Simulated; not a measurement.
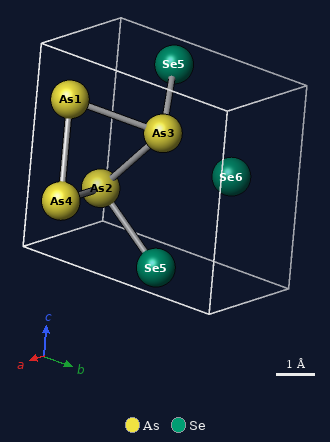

**Figure 1.** The structure (ball-and-stick view of the cell of the calculation, seen slightly off an axis; atoms are numbered from 1 in the order of the input). Near neighbours in the crystal (not all of them lie inside the picture): As has 4 As at 2.73 Å and 2 Se at 2.59 Å; Se has 4 As at 2.59 Å.

# Run report: As₂Se, single-point calculation

- system: As₂Se (I4₁/amd, 6 atoms in the cell)
- method: DFT, PBE, plane waves, PAW, no spin polarisation

The structure derives from a Materials Project entry. Figures and captions count atoms from 1; the log counts them from 0 in places.

**The input**
```yaml
crystal:
  lattice:
    - [-3.3924083772, 3.3924083772, 2.615476424]
    - [3.3924083772, -3.3924083772, 2.615476424]
    - [3.3924083772, 3.3924083772, -2.615476424]
  atoms:
    - { symbol: As, position: [0.875, 0.125, 0.75] }
    - { symbol: As, position: [0.375, 0.125, 0.25] }
    - { symbol: As, position: [0.875, 0.625, 0.75] }
    - { symbol: As, position: [0.875, 0.125, 0.25] }
    - { symbol: Se, position: [0.5, 0.5, 0.0] }
    - { symbol: Se, position: [0.25, 0.75, 0.5] }
basis:
  ecutwfc: 420
kpoints:
  mp_grid: { grid: [8, 8, 8], shift: [0.5, 0.5, 0.5] }
hamiltonian:
  xc: pbe
scf:
  occupations: { method: gaussian, width: 0.1 }
  convergence: { dr2_threshold: 1.0e-11 }
output:
  forces: true
  eigenvalues: true
  stress: true
```

Hardware: 1 thread of Intel Xeon @ 2.70GHz, 189 GiB of memory available, shared host.

Launched with:
```bash
dft run input.yaml --threads 1 --pin off --max-ram 2560MiB --backend cpu --events-out ev --progress --plain --runs-dir out
```

**The program's output**
```
Engine: dft, x86_64-unknown-linux-gnu
Pseudopotentials: kind: paw
Pseudopotential: As, paw, valence charge 15, recommended cutoff 420 eV (normal), As.paw
Pseudopotential: Se, paw, valence charge 16, recommended cutoff 420 eV (normal), Se.paw
Functional definition: PBE
  parameter kappa = 0.804
  parameter beta = 0.06672455060314922
  exchange = pbe_x(kappa = kappa, mu = beta*pi^2/3)
  correlation = pbe_c(beta = beta)
Crystal: 6 atoms, lattice volume = 120.400 Å³
Basis set: ecut = 420 eV, 2373 PW (Γ), exchange–correlation on 80×80×80 points (8 copies of the dense FFT grid, shifted against one another)
Bands: 56, of which v1, the nominal top of the filled ones, is band 46 counted from 1 (45 counted from 0)
Symmetry: 16 space group operations
Space group: I41/amd (ITA 141), of the structure as read, at distance tolerance 4.9e-5 Å
k-points: 56 of 512
Non-local potential: As, projectors of the file, l = 0: 2, l = 1: 2, l = 2: 3, l = 3: 1
Non-local potential: Se, projectors of the file, l = 0: 2, l = 1: 2, l = 2: 3, l = 3: 1
PAW form: soft (Blöchl's): semilocal exchange-correlation on the pseudo side does not see the compensation charge
PAW one-centre angular grid: As, 590 points (default); XC on 64 Gauss nodes
PAW one-centre angular grid: Se, 590 points (default); XC on 64 Gauss nodes
Initial density: superposition of atomic densities (neutral atoms: chi_scale 0, normalization atom), corrected by the library's trained network
Initial wavefunctions: pseudopotential atomic-orbital guess
Functional: x = pbe(κ = 0.804, μ = 0.2195149727645171), c = pbe(β = 0.06672455060314922)
SCF iter   1: F=—  HF=-30361.981245 eV  |F-HF|=—  |Δ(HF+E_count)|=         —  Δρ=2.22e-3  dr2=9.63e-3  ethr=1.77e-3  ⟨swp⟩=6.1  Hψ=11288  notcnv=0  defer=3
preconditioner: auto → Kerker (q_TF=auto, 2.609 Å⁻¹)  [metal: Δε(μ)=0.015 eV  Ē_g=10.149 eV  σ=0.100 eV  W_gap=0.08  n_scr=34 (ndim 8)  ℏωp=19.1 eV  f_vac=0.000  D(μ)=1.80/eV (n_scr^D=12)]
SCF iter   2: F=—  HF=-30361.978982 eV  |F-HF|=—  |Δ(HF+E_count)|=   2.26e-3  Δρ=1.38e-3  dr2=3.98e-3  ethr=1.05e-5  ⟨swp⟩=1.1  Hψ=3644  notcnv=0  defer=4
SCF iter   3: F=—  HF=-30361.978259 eV  |F-HF|=—  |Δ(HF+E_count)|=   7.23e-4  Δρ=4.05e-4  dr2=4.07e-4  ethr=4.32e-6  ⟨swp⟩=2.0  Hψ=4790  notcnv=0  defer=4
SCF iter   4: F=—  HF=-30361.978019 eV  |F-HF|=—  |Δ(HF+E_count)|=   2.39e-4  Δρ=2.56e-4  dr2=1.03e-4  ethr=4.43e-7  ⟨swp⟩=2.0  Hψ=4978  notcnv=0  defer=4
SCF iter   5: F=—  HF=-30361.978029 eV  |F-HF|=—  |Δ(HF+E_count)|=   9.86e-6  Δρ=6.73e-5  dr2=6.37e-6  ethr=1.12e-7  ⟨swp⟩=2.1  Hψ=4963  notcnv=0  defer=4
SCF iter   6: F=—  HF=-30361.978027 eV  |F-HF|=—  |Δ(HF+E_count)|=   1.85e-6  Δρ=2.01e-5  dr2=5.02e-7  ethr=6.92e-9  ⟨swp⟩=2.0  Hψ=5539  notcnv=0  defer=4
SCF iter   7: F=—  HF=-30361.978027 eV  |F-HF|=—  |Δ(HF+E_count)|=   3.22e-7  Δρ=9.65e-6  dr2=9.29e-8  ethr=5.45e-10  ⟨swp⟩=2.0  Hψ=5538  notcnv=0  defer=4
SCF iter   8: F=—  HF=-30361.978027 eV  |F-HF|=—  |Δ(HF+E_count)|=   5.33e-8  Δρ=2.84e-6  dr2=7.87e-9  ethr=1.01e-10  ⟨swp⟩=2.0  Hψ=5538  notcnv=0  defer=4
SCF iter   9: F=—  HF=-30361.978027 eV  |F-HF|=—  |Δ(HF+E_count)|=   7.61e-9  Δρ=4.43e-7  dr2=2.18e-10  ethr=8.55e-12  ⟨swp⟩=2.0  Hψ=5540  notcnv=0  defer=4
SCF iter  10: F=—  HF=-30361.978027 eV  |F-HF|=—  |Δ(HF+E_count)|=  2.58e-10  Δρ=8.94e-8  dr2=1.18e-11  ethr=1.00e-12  ⟨swp⟩=2.0  Hψ=3428  notcnv=0  defer=4
SCF iter  11: F=-30361.978027 eV  HF=-30361.978027 eV  |F-HF|=7.28e-12  |Δ(HF+E_count)|=  7.28e-12  Δρ=2.15e-8  dr2=7.73e-13  ethr=1.00e-12  ⟨swp⟩=8.2  Hψ=13211  notcnv=0
SCF 1 converged in 11 iterations: F = -30361.978027 eV  dr2 = 7.73e-13
  greatest PAW one-centre occupation: 1.000 electrons in one spin orbital (limit 2), on the Se atom at site 5 (counted from 0), in its partial waves of l = 2
```

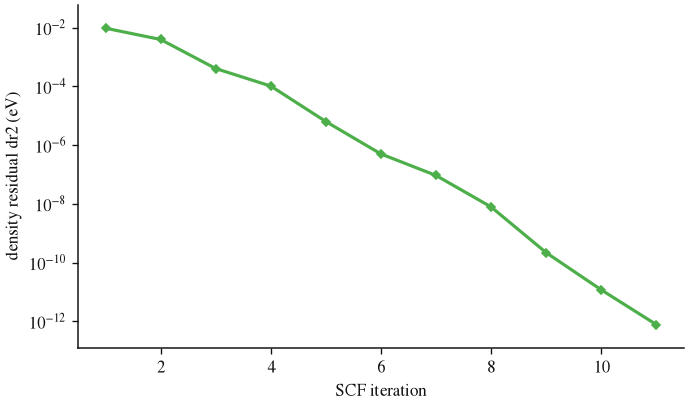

**Figure 2.** Convergence of the self-consistent field: density residual dr2 against the SCF iteration. The residual falls at every step.

```
SCF converged after 11 iterations
Free energy (F): -30361.978027 eV
Harris-Foulkes:  -30361.978027 eV  (|F-HF|=7.28e-12)
Internal energy: -30361.969322 eV  (E = F + TS)
E sigma→0 (E₀):  -30361.973675 eV
Entropy (-TS):   -0.008705 eV (-1.451 meV/atom)
Fermi energy:    11.593322 eV
--- Per-component energies (eV) ---
  E_band       = -1555.222166
  E_kinetic    = 651.323069
  E_local      = -10671.208882  (includes V_loc(G=0)·N_el)
  E_nonlocal   = -3873.306986
  E_hartree    = 5742.235142
  E_xc         = -528.330324
  E_vxc        = -517.231803  (∫ρ·V_xc dr)
  E_paw        = -11160.298461  (= ΣΔE_a)
  E_vpaw       = 1370.733291  (= ΣTr[D̂ρ^β])
  E_aug_tail   = -0.001134  (compensation charges beyond the density's cutoff)
  E_ewald      = -10522.381748
  E_smearing   = -0.008705  (= −TS)
  E_closure    = -0.000000  (closes the sum)
  Σ components = -30361.978027   (vs F -30361.978027, Δ=0.00e0)
--- Forces (eV/Å), atoms counted from 1 ---
  atom   1  As    -0.00000000     0.00000000     0.00000000
  atom   2  As    -0.00000000    -0.00000000     0.00000000
  atom   3  As     0.00000000     0.00000000     0.00000000
  atom   4  As     0.00000000    -0.00000000     0.00000000
  atom   5  Se    -0.00000000     0.00000000     0.00000000
  atom   6  Se     0.00000000    -0.00000000     0.00000000
  max |Σ_I F_I| component: 8.67e-19 eV/Å
--- Stress (GPa, compression-positive) ---
        7.651896      -0.000000       0.000000
       -0.000000       7.651896       0.000000
        0.000000      -0.000000       8.227614
  P = ⅓ Tr σ = 7.8438 GPa (78.438 kbar)
--- Band table (eV; the first three rows and the last of 56) ---
  k-point 0: bands = ["-36.5626", "-36.5625", "-36.5425", "-36.5425", "-36.5423", "-36.5423", "-36.4781", "-36.4771", "-36.4765", "-36.4762", "-24.7202", "-24.7072", "-24.7052", "-24.6909", "-24.6776", "-24.6768", "-24.6767", "-24.6728", "-24.6640", "-24.6575", "-24.6571", "-24.6566", "-24.6500", "-24.6090", "-24.5974", "-24.5950", "-24.5842", "-24.5807", "-24.5772", "-24.5382", "-4.1705", "-1.8326", "0.4948", "0.6981", "1.0452", "2.5310", "5.3856", "5.6186", "6.4530", "6.6564", "7.1175", "8.3021", "8.3677", "9.1395", "9.1474", "10.7476", "13.7887", "13.9470", "14.5694", "15.3271", "15.5686", "16.0578", "16.9734", "17.2001", "17.8005", "18.3938"]
  k-point 1: bands = ["-36.5626", "-36.5625", "-36.5425", "-36.5425", "-36.5423", "-36.5423", "-36.4780", "-36.4772", "-36.4765", "-36.4762", "-24.7178", "-24.7080", "-24.7007", "-24.6891", "-24.6788", "-24.6785", "-24.6752", "-24.6722", "-24.6635", "-24.6585", "-24.6571", "-24.6547", "-24.6461", "-24.6078", "-24.6022", "-24.5925", "-24.5905", "-24.5789", "-24.5776", "-24.5445", "-3.9425", "-2.1315", "0.3135", "0.3646", "1.2974", "2.4316", "5.4005", "5.8375", "6.6296", "7.0295", "7.4375", "7.9508", "8.5333", "9.4809", "9.5508", "11.1534", "12.6657", "13.6889", "14.5771", "14.6692", "15.2534", "16.3775", "16.4654", "16.8731", "17.6238", "18.0016"]
  k-point 2: bands = ["-36.5625", "-36.5625", "-36.5425", "-36.5425", "-36.5424", "-36.5424", "-36.4778", "-36.4774", "-36.4764", "-36.4763", "-24.7146", "-24.7095", "-24.6949", "-24.6871", "-24.6817", "-24.6800", "-24.6734", "-24.6718", "-24.6626", "-24.6600", "-24.6569", "-24.6551", "-24.6366", "-24.6116", "-24.6055", "-24.5970", "-24.5889", "-24.5817", "-24.5719", "-24.5536", "-3.5781", "-2.5923", "0.1581", "0.1724", "1.5836", "2.1878", "5.5008", "5.8903", "6.5968", "7.0531", "8.0630", "8.0752", "9.3151", "9.8126", "9.8804", "11.4336", "11.4937", "13.2258", "13.4455", "14.3608", "14.9291", "15.9248", "16.7240", "17.3911", "17.9325", "17.9921"]
  k-point 55: bands = ["-36.5625", "-36.5625", "-36.5426", "-36.5425", "-36.5423", "-36.5422", "-36.4776", "-36.4776", "-36.4764", "-36.4763", "-24.7012", "-24.6985", "-24.6954", "-24.6920", "-24.6796", "-24.6788", "-24.6725", "-24.6721", "-24.6603", "-24.6594", "-24.6587", "-24.6579", "-24.6094", "-24.5988", "-24.5987", "-24.5969", "-24.5955", "-24.5924", "-24.5909", "-24.5855", "-2.8797", "-2.7454", "0.0764", "0.1267", "0.5172", "0.5910", "6.3884", "6.5265", "7.9833", "8.2500", "8.7092", "9.0269", "10.2596", "10.4547", "10.5649", "11.2577", "11.6868", "12.2811", "12.8030", "12.9078", "13.9964", "14.3037", "15.2064", "15.4446", "17.9487", "18.1199"]
```

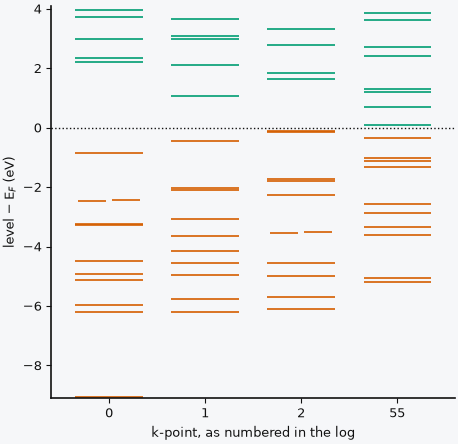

**Figure 3.** Kohn–Sham levels near the Fermi level (dotted) at the few k-points that the log prints; levels within 0.02 eV of each other stand side by side. The system is metallic on the full mesh.

**Summary**

- outcome: converged
- space group (tolerance 0.01 Å): I4₁/amd (141)
- electrons treated: 92
- free energy: −30361.9780 eV
- Fermi energy: 11.593 eV
- gap on the k-point mesh: none (metallic)
- pressure: 7.84 GPa
- largest force (length of the vector): under 0.001 eV/Å
- wall time: 31 s
- peak memory: 0.59 GiB

**Remarks**

Settings chosen away from the usual ones: kpoints.mp_grid.shift set to [0.5, 0.5, 0.5]; scf.convergence.dr2_threshold set to 1e-11. The cell is under a pressure of 7.8 GPa at this level, so it is not at its equilibrium volume.
